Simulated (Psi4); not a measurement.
# A workflow on CH2Cl2 (dichloromethane)

Aim: a geometry optimisation (BP86/6-31G*), then vibrational wavenumbers of CH2Cl2 (dichloromethane). 

Program for the calculation: Psi4 1.11.

**What was measured.**

NIST CCCBDB quotes, for the gas: dipole moment 1.6 D.

How close the calculation comes is told below.

### Step 1. Starting point

CH2Cl2 has 5 atoms, charge 0, and is taken as a singlet. As SMILES, `ClCCl`. Geometry: a rough force-field guess. The run starts from this shape.

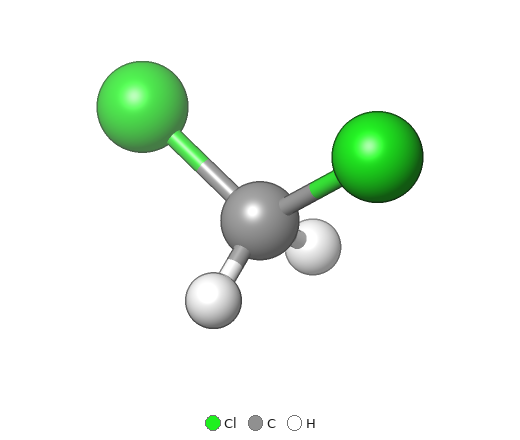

The structure, seen from a chosen angle (chlorine green, carbon grey, hydrogen white).

### Step 2. A structure relaxation at BP86/6-31G(d) (density fitting, Cartesian functions) (run 1)

File calc.dat:

```
memory 1600 MB

molecule system {
  0 1
  Cl     3.16925968    -0.73000120     0.47639996
  C     -0.21750748    -0.17442172     0.11451740
  Cl    -0.91443847     2.43415622    -1.90465496
  H     -0.91500539    -1.84701831    -0.70732449
  H     -1.02819998     0.17820117     1.94282743
  units au
  symmetry c1
}

set basis 6-31G*
set geom_maxiter 60

e = optimize("bp86")
print_variables()
```

Command:

```bash
psi4 -i calc.dat -o calc.out -n 1
```

calc.out:

```text
Psi4 1.11 release

gradient() will perform analytic gradient computation.

   => Loading Basis Set <=

    Name: 6-31G*
    Role: ORBITAL
    Keyword: BASIS

         ---------------------------------------------------------
                                   SCF
                              RKS Reference
                        1 Threads,   1525 MiB Core
         ---------------------------------------------------------

  ==> Geometry <==

    Molecular point group: c1
    Full point group: C1

    Geometry (in Bohr), charge = 0, multiplicity = 1:

       Center              X                  Y                   Z               Mass
    ------------   -----------------  -----------------  -----------------  -----------------
         CL           2.284482537228    -1.394863363387     1.040106542727    34.968852682000
         C           -1.102284622772    -0.839283883387     0.678223982727    12.000000000000
         CL          -1.799215612772     1.769294056613    -1.340948377273    34.968852682000
         H           -1.799782532772    -2.511880473387    -0.143617907273     1.007825032230
         H           -1.912977122772    -0.486660993387     2.506534012727     1.007825032230

  Running in c1 symmetry.

  Rotational constants: A =      1.06403  B =      0.10536  C =      0.09761 [cm^-1]
  Rotational constants: A =  31898.86058  B =   3158.52411  C =   2926.12507 [MHz]
  Nuclear repulsion =  132.130871600458931

  Charge       = 0
  Multiplicity = 1
  Electrons    = 42
  Nalpha       = 21
  Nbeta        = 21

  ==> Algorithm <==

  SCF Algorithm Type is DF.
  DIIS enabled.
  MOM disabled.
  Fractional occupation disabled.
  Guess Type is SAD.
  Energy threshold   = 1.00e-08
  Density threshold  = 1.00e-08
  Integral threshold = 1.00e-12

  ==> Primary Basis <==

  Basis Set: 6-31G*
    Blend: 6-31G*
    Number of shells: 26
    Number of basis functions: 57
    Number of Cartesian functions: 57
    Spherical Harmonics?: false
    Max angular momentum: 2

  ==> DFT Potential <==

   => LibXC <=

    Version 7.1.2

   => Composite Functional: BP86 <=

    BP86 GGA Exchange-Correlation Functional

    Deriv               =              1
    GGA                 =           TRUE
    Meta                =          FALSE

    Exchange Hybrid     =          FALSE
    MP2 Hybrid          =          FALSE

   => Exchange Functionals <=

    1.0000     XC_GGA_X_B88

   => Correlation Functionals <=

    1.0000     XC_GGA_C_P86

   => LibXC Density Thresholds  <==

    XC_GGA_C_P86:  1.00E-15
    XC_GGA_X_B88:  1.00E-15

   => Molecular Quadrature <=

    Radial Scheme          =       TREUTLER
    Pruning Scheme         =           NONE
    Nuclear Scheme         =       TREUTLER

    Blocking Scheme        =         OCTREE
    BS radius alpha        =              1
    Pruning alpha          =              1
    Radial Points          =             75
    Spherical Points       =            302
    Total Points           =         105405
    Total Blocks           =            862
    Max Points             =            256
    Max Functions          =             56
    Weights Tolerance      =       1.00E-15

   => Loading Basis Set <=

    Name: (6-31G* AUX)
    Role: JKFIT
    Keyword: DF_BASIS_SCF

  ==> Integral Setup <==

  DFHelper Memory: AOs need 0.011 GiB; user supplied 0.970 GiB.
  SCF_SUBTYPE=INCORE selected. In-core MEM_DF algorithm will be used.
  Using in-core AOs.

  ==> MemDFJK: Density-Fitted J/K Matrices <==

    J tasked:                   Yes
    K tasked:                    No
    wK tasked:                   No
    Memory [MiB]:               993
    Algorithm:                 Core
    Schwarz Cutoff:           1E-12
    Mask sparsity (%):       1.6620
    Fitting Condition:        1E-10

   => Auxiliary Basis Set <=

  Basis Set: (6-31G* AUX)
    Blend: CC-PVDZ-JKFIT
    Number of shells: 114
    Number of basis functions: 391
    Number of Cartesian functions: 391
    Spherical Harmonics?: false
    Max angular momentum: 3

  Cached 100.0% of DFT collocation blocks in 0.147 [GiB].

  Minimum eigenvalue in the overlap matrix is 1.5019421018E-02.
  Reciprocal condition number of the overlap matrix is 2.6051264268E-03.
    Using symmetric orthogonalization.

  ==> Pre-Iterations <==

  SCF Guess: Superposition of Atomic Densities via on-the-fly atomic UHF (no occupation information).

   -------------------------
    Irrep   Nso     Nmo
   -------------------------
     A         57      57
   -------------------------
    Total      57      57
   -------------------------

  ==> Iterations <==

                           Total Energy        Delta E     RMS |[F,P]|

   @DF-RKS iter SAD:  -959.57140163969189   -9.59571e+02   0.00000e+00
   @DF-RKS iter   1:  -959.65791327183206   -8.65116e-02   7.36842e-03 DIIS/ADIIS
   @DF-RKS iter   2:  -959.55897951927273    9.89338e-02   1.02462e-02 DIIS/ADIIS
   @DF-RKS iter   3:  -959.74334936457569   -1.84370e-01   2.18230e-03 DIIS/ADIIS
   @DF-RKS iter   4:  -959.75140828870565   -8.05892e-03   2.96468e-04 DIIS/ADIIS
   @DF-RKS iter   5:  -959.75156652358373   -1.58235e-04   1.03743e-04 DIIS/ADIIS
   @DF-RKS iter   6:  -959.75158433781269   -1.78142e-05   2.18335e-05 DIIS
   @DF-RKS iter   7:  -959.75158522661138   -8.88799e-07   7.58477e-06 DIIS
   @DF-RKS iter   8:  -959.75158535313051   -1.26519e-07   1.00600e-06 DIIS
   @DF-RKS iter   9:  -959.75158535506387   -1.93336e-09   1.28231e-07 DIIS
   @DF-RKS iter  10:  -959.75158535509195   -2.80806e-11   4.22266e-08 DIIS
   @DF-RKS iter  11:  -959.75158535509490   -2.95586e-12   2.28184e-09 DIIS
  Energy and wave function converged.

  ==> Post-Iterations <==

[... 35 lines left out ...]
    One-Electron Energy =               -1585.8809736664027241
[... 3 lines left out ...]
    VV10 Nonlocal Energy =                  0.0000000000000000
[... 17 lines left out ...]
 Dipole Z            :         -1.0254733            1.3179488            0.2924755
[... 128 lines left out ...]
	   Step    Total Energy     Delta E     Max Force     RMS Force      Max Disp      RMS Disp   ~
[... 130 lines left out ...]
   @DF-RKS iter   0:  -959.73766059734965   -9.59738e+02   1.06967e-03
[... 3 lines left out ...]
   @DF-RKS iter   4:  -959.75354709600867   -1.12038e-05   2.00388e-05 DIIS
[... 3 lines left out ...]
   @DF-RKS iter   8:  -959.75354782508737   -3.61524e-11   2.48762e-08 DIIS
[... 14 lines left out ...]
  @DF-RKS Final Energy:  -959.75354782508873
[... 6 lines left out ...]
    DFT Exchange-Correlation Energy =     -62.6825359828361286
[... 17 lines left out ...]
 Dipole X            :          1.5502127           -2.0829915           -0.5327788
[... 92 lines left out ...]
	                                 ==> Convergence Check <==
[... 78 lines left out ...]
    Weights Tolerance      =       1.00E-15
[... 23 lines left out ...]
   @DF-RKS iter   2:  -959.75361392351056    1.15094e-05   1.21542e-04 DIIS/ADIIS
[... 3 lines left out ...]
   @DF-RKS iter   6:  -959.75364327741636   -5.91626e-09   1.17763e-07 DIIS
[... 9 lines left out ...]
    Final Occupation by Irrep:
[... 11 lines left out ...]
    Two-Electron Energy =                 556.6843320721557120
[... 3 lines left out ...]
    Total Energy =                       -959.7536432774419382
[... 59 lines left out ...]
    Weights Tolerance      =       1.00E-15
[... 56 lines left out ...]
	  Convergence Criteria     1.00e-06 *    3.00e-04 *             o    1.20e-03 *             o
[... 92 lines left out ...]
   @DF-RKS iter   1:  -959.75366453042352    1.08604e-03   1.05875e-04 DIIS/ADIIS
[... 3 lines left out ...]
   @DF-RKS iter   5:  -959.75368726911688   -1.93454e-08   4.28346e-07 DIIS
[... 3 lines left out ...]
  Energy and wave function converged.
[... 17 lines left out ...]
    One-Electron Energy =               -1585.9706431160338980
[... 3 lines left out ...]
    VV10 Nonlocal Energy =                  0.0000000000000000
[... 17 lines left out ...]
 Dipole Z            :         -0.9920546            1.2990798            0.3070252
[... 97 lines left out ...]
	   Step    Total Energy     Delta E     Max Force     RMS Force      Max Disp      RMS Disp
[... 93 lines left out ...]
   @DF-RKS iter   0:  -959.75374640753978   -9.59754e+02   7.93038e-05
[... 3 lines left out ...]
   @DF-RKS iter   4:  -959.75369183489147   -3.32549e-08   1.05644e-06 DIIS
[... 3 lines left out ...]
  Energy and wave function converged.
[... 17 lines left out ...]
    One-Electron Energy =               -1585.9391036085569340
[... 3 lines left out ...]
    VV10 Nonlocal Energy =                  0.0000000000000000
[... 17 lines left out ...]
 Dipole Z            :         -0.9893439            1.2985518            0.3092079
[... 97 lines left out ...]
	   Step    Total Energy     Delta E     Max Force     RMS Force      Max Disp      RMS Disp
[... 93 lines left out ...]
   @DF-RKS iter   0:  -959.75359074481105   -9.59754e+02   3.06274e-05
[... 3 lines left out ...]
   @DF-RKS iter   4:  -959.75369264274707   -5.82270e-09   3.57860e-07 DIIS
[... 3 lines left out ...]
  Energy and wave function converged.
[... 38 lines left out ...]
    One-Electron Energy =               -1585.9194593101874489
[... 3 lines left out ...]
    VV10 Nonlocal Energy =                  0.0000000000000000
[... 17 lines left out ...]
 Dipole Z            :         -0.9887068            1.2988399            0.3101331
[... 10 lines left out ...]
  ==> Geometry <==

    Molecular point group: c1
    Full point group: C1

    Geometry (in Bohr), charge = 0, multiplicity = 1:

       Center              X                  Y                   Z               Mass
    ------------   -----------------  -----------------  -----------------  -----------------
         CL           2.272460723328    -1.376590168556     1.062200146046    34.968852682000
         C           -1.062249443601    -0.868864641149     0.659598282111    12.000000000000
         CL          -1.799866420443     1.763194773477    -1.355745535749    34.968852682000
         H           -1.869560166110    -2.576572889673    -0.196224037269     1.007825032230
         H           -1.880185188372    -0.492157974283     2.527745906181     1.007825032230

  Nuclear repulsion =  132.136034581152643

   => Molecular Quadrature <=

    Radial Scheme          =       TREUTLER
    Pruning Scheme         =           NONE
    Nuclear Scheme         =       TREUTLER

    Blocking Scheme        =         OCTREE
    BS radius alpha        =              1
    Pruning alpha          =              1
    Radial Points          =             75
    Spherical Points       =            302
    Total Points           =         105460
    Total Blocks           =            869
    Max Points             =            256
    Max Functions          =             56
    Weights Tolerance      =       1.00E-15

  -Total Gradient:
     Atom            X                  Y                   Z
    ------   -----------------  -----------------  -----------------
       1        0.000019232500    -0.000019321732     0.000045342594
       2        0.000017571964     0.000105367283    -0.000223060790
       3       -0.000005387443    -0.000033424911     0.000065989197
       4       -0.000022691475    -0.000018021984     0.000094077968
       5       -0.000016175837    -0.000041007863     0.000022481550

	total time  =          1 seconds =       0.02 minutes

    			-----------------------------------------

    			 OPTKING 3.0: for geometry optimizations

    			        with contributions from

    			-----------------------------------------

	                            ===> Fragment 1 <==

	 Z (Atomic Numbers)          Masses                          Geom
	      17.000000            34.968853          2.27246072 -1.37659017  1.06220015
	       6.000000            12.000000         -1.06224944 -0.86886464  0.65959828
	      17.000000            34.968853         -1.79986642  1.76319477 -1.35574554
	       1.000000             1.007825         -1.86956017 -2.57657289 -0.19622404
	       1.000000             1.007825         -1.88018519 -0.49215797  2.52774591

	 - Coordinate -           - BOHR/RAD -       - ANG/DEG -
	 R(1,2)           =         3.397082           1.797658
	 R(2,3)           =         3.396090           1.797133
	 R(2,4)           =         2.073753           1.097383
[... 18 lines of this table left out ...]
	 O(5,2,3,4)       =         0.956907          54.826756

	        --- Internal Coordinate Step in ANG or DEG, aJ/ANG or AJ/DEG ---
	-------------------------------------------------------------------------------
	           Coordinate      Previous         Force          Change          New
	           ----------      --------        ------          ------        ------
	               R(1,2)       1.79766       -0.00023       -0.00014       1.79752
	               R(2,3)       1.79713        0.00052        0.00026       1.79739
	               R(2,4)       1.09738        0.00014        0.00003       1.09741
[... 18 lines of this table left out ...]
	           O(5,2,3,4)      54.82676       -0.00000       -0.00972      54.81704
	-------------------------------------------------------------------------------

	                                 ==> Convergence Check <==

	Measures of convergence in internal coordinates in au.

	Criteria marked as inactive (o), active & met (*), and active & unmet ( ).

	----------------------------------------------------------------------------------------------
	   Step    Total Energy     Delta E     Max Force     RMS Force      Max Disp      RMS Disp
	----------------------------------------------------------------------------------------------
	  Convergence Criteria     1.00e-06 *    3.00e-04 *             o    1.20e-03 *             o
	----------------------------------------------------------------------------------------------
	     6    -959.75369264   -8.06e-07 *    6.27e-05 *    2.46e-05 o    1.04e-03 *    5.33e-04 o  ~
	----------------------------------------------------------------------------------------------

Next Geometry in Ang
	Fragment 1 (Ang)

	   Cl   1.2025042620  -0.7284991069   0.5619019274
	    C  -0.5620830849  -0.4598787850   0.3494001985
	   Cl  -0.9524267788   0.9329272433  -0.7175321314
	    H  -0.9891800349  -1.3633390690  -0.1040966136
	    H  -0.9951262134  -0.2603137422   1.3378217068

    Final optimized geometry and variables:
    Molecular point group: c1
    Full point group: C1

    Geometry (in Bohr), charge = 0, multiplicity = 1:

    CL           2.272460723328    -1.376590168556     1.062200146046
    C           -1.062249443601    -0.868864641149     0.659598282111
    CL          -1.799866420443     1.763194773477    -1.355745535749
    H           -1.869560166110    -2.576572889673    -0.196224037269
    H           -1.880185188372    -0.492157974283     2.527745906181

  Variable Map:
  ----------------------------------------------------------------------------
  "CURRENT ENERGY"              =>    -959.753692643019
  "CURRENT REFERENCE ENERGY"    =>    -959.753692643019
  "DD SOLVATION ENERGY"         =>       0.000000000000
  "DFT FUNCTIONAL TOTAL ENERGY" =>    -959.753692643019
  "DFT TOTAL ENERGY"            =>    -959.753692643019
  "DFT VV10 ENERGY"             =>       0.000000000000
  "DFT XC ENERGY"               =>     -62.683861263598
  "GRID ELECTRONS ALPHA"        =>      21.000001421027
  "GRID ELECTRONS BETA"         =>      21.000001421027
  "GRID ELECTRONS TOTAL"        =>      42.000002842053
  "NUCLEAR REPULSION ENERGY"    =>     132.136034581153
  "ONE-ELECTRON ENERGY"         =>   -1585.919459310187
  "OPTIMIZATION ITERATIONS"     =>       6.000000000000
  "PCM POLARIZATION ENERGY"     =>       0.000000000000
  "PE ENERGY"                   =>       0.000000000000
  "SCF ITERATION ENERGY"        =>    -959.753692643019
  "SCF ITERATIONS"              =>       7.000000000000
  "SCF TOTAL ENERGY"            =>    -959.753692643019
  "TWO-ELECTRON ENERGY"         =>     556.713593349614
  "XC GRID RADIAL POINTS"       =>      75.000000000000
  "XC GRID SPHERICAL POINTS"    =>     302.000000000000
  "XC GRID TOTAL POINTS"        =>  105460.000000000000

  Array Variable Map:
  ----------------------------------------------------------------------------
  "CURRENT DIPOLE"              =>      -0.500164183043 ... 0.310133113866 1 by 3
  "CURRENT GRADIENT"            =>       0.000019232500 ... 0.000022481550 5 by 3
  "DFT TOTAL GRADIENT"          =>       0.000019232500 ... 0.000022481550 5 by 3
  "SCF DIPOLE"                  =>      -0.500164183043 ... 0.310133113866 1 by 3
  "SCF TOTAL ENERGIES"          =>    -959.753590744811 ... -959.753692643019 1 by 8
  "SCF TOTAL GRADIENT"          =>       0.000019232500 ... 0.000022481550 5 by 3

    Psi4 run time: 0:00:13.84

[set-up sections that repeat, and orbital energies of the middle runs, are left out above]
```

The script printed:

```text
Optimizer: Optimization complete!
```

Wall time 15 s (1 thread of Intel Xeon Platinum 8488C (Sapphire Rapids), shared host); peak memory 0.4 GiB.

The path in brief:

```
step  energy from the first frame kept (eV)  largest force (eV/Å)
   0                                 0.0000                1.6680
   1                                -0.0534                0.3765
   2                                -0.0560                0.2231
   3                                -0.0572                0.0683
   4                                -0.0573                0.0287
   5                                -0.0573                0.0127
```

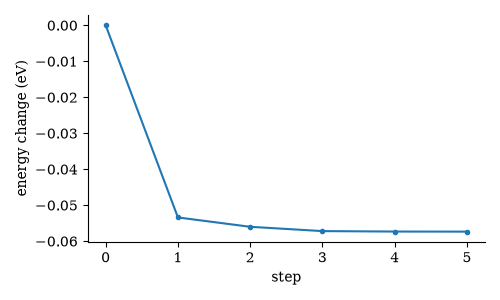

Energy along the run.

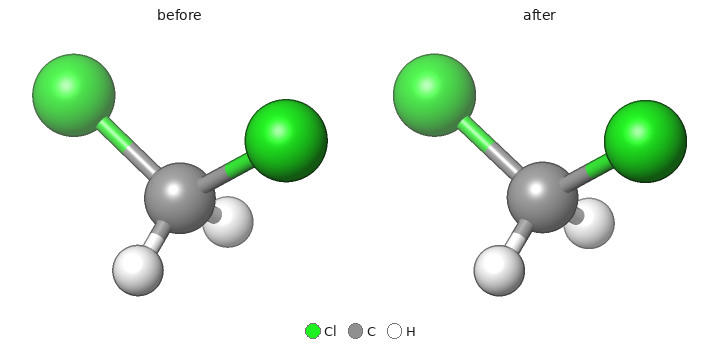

Before and after, at one scale.

After the run. Bond lengths: Cl1–C2 1.798 Å, C2–Cl3 1.797 Å, C2–H4 1.097 Å, C2–H5 1.097 Å. Angles: Cl1–C2–Cl3 113.5°, Cl1–C2–H4 107.9°, Cl1–C2–H5 107.9°, Cl3–C2–H4 108.0°, Cl3–C2–H5 107.9°, H4–C2–H5 111.6°.

### Step 3. Vibrational wavenumbers at BP86/6-31G(d) (density fitting, Cartesian functions) (run 2)

File calc.in:

```
memory 1600 mb

molecule geom {
  0 1
  Cl     1.670738    -0.376630     0.263791
  C     -0.093914    -0.107953     0.050744
  Cl    -0.484244     1.284872    -1.015730
  H     -0.521125    -1.011634    -0.402138
  H     -0.526747     0.091391     1.039325
}

set basis 6-31G*
set t 298.15
set rotational_symmetry_number 2

result, w = frequencies("bp86", return_wfn=True)
```

Command:

```bash
psi4 -i calc.in -o calc.out -n 1
```

calc.out (excerpt; [...] marks lines left out):

```text
[...]
  Running in c1 symmetry.
[...]
  Nuclear repulsion =  132.136077062402023
[...]
  Multiplicity = 1
[...]
  Nalpha       = 21
  Nbeta        = 21
[...]
    Number of basis functions: 57
[...]
   @DF-RKS iter   1:  -959.66575451936376   -9.61401e-02   7.11487e-03 DIIS/ADIIS
[...]
   @DF-RKS iter  11:  -959.75368985521663   -5.22959e-12   2.51347e-09 DIIS
[...]
  @DF-RKS Final Energy:  -959.75368985521663
   => Energetics <=
    Nuclear Repulsion Energy =            132.1466089959692738
    One-Electron Energy =               -1585.9391714902881176
    Two-Electron Energy =                 556.7235609288362639
    DFT Exchange-Correlation Energy =     -62.6846882897339839
    Empirical Dispersion Energy =           0.0000000000000000
    VV10 Nonlocal Energy =                  0.0000000000000000
    Total Energy =                       -959.7536898552166349
[...]
  -Total Gradient:
     Atom            X                  Y                   Z
    ------   -----------------  -----------------  -----------------
       1        0.000042249538    -0.000022339704     0.000027502595
       2       -0.000477804239    -0.000059919324     0.000396406186
       3        0.000002241862     0.000030719949     0.000112090809
       4        0.000131873000     0.000343013734     0.000479548693
       5        0.000294091158    -0.000297851805    -0.001010829084
[...]
  ==> Harmonic Vibrational Analysis <==
[...]
  Freq [cm^-1]                 276.0175            688.3196            699.0469
[...]
  IR activ [km/mol]             0.5384             13.7198             174.7390
[...]
  Freq [cm^-1]                 887.1264           1157.5260           1275.1323
[...]
  IR activ [km/mol]             2.8206              0.0002             47.6845
[...]
  Freq [cm^-1]                1437.9112           3054.3529           3132.7185
[...]
  IR activ [km/mol]             0.0068              9.4579              0.7916
[...]
  Total E_0, Enthalpy at 0 [K]                                                         -959.72496916 [Eh]
[...]
  Total H, Enthalpy at  298.15 [K]                                                     -959.72041566 [Eh]
[...]
  Total G, Gibbs energy at  298.15 [K]                                                 -959.75117648 [Eh]
[...]
```

Standard output:

```text
Warning: used thermodynamics relations inappropriate for low-frequency modes: ['276.0175']
```

It took 67 s on 1 thread of Intel Xeon Platinum 8488C (Sapphire Rapids), shared host; peak memory 0.39 GiB.

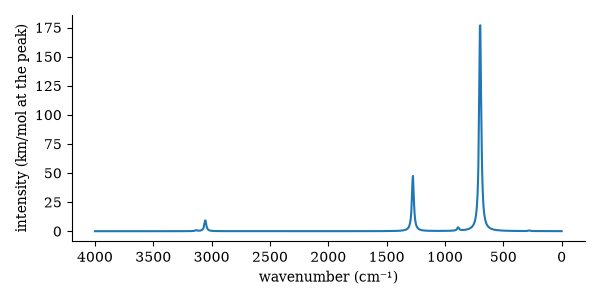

Harmonic infrared spectrum, unscaled, lines broadened by 10 cm⁻¹.

[end of part 1 of 2]
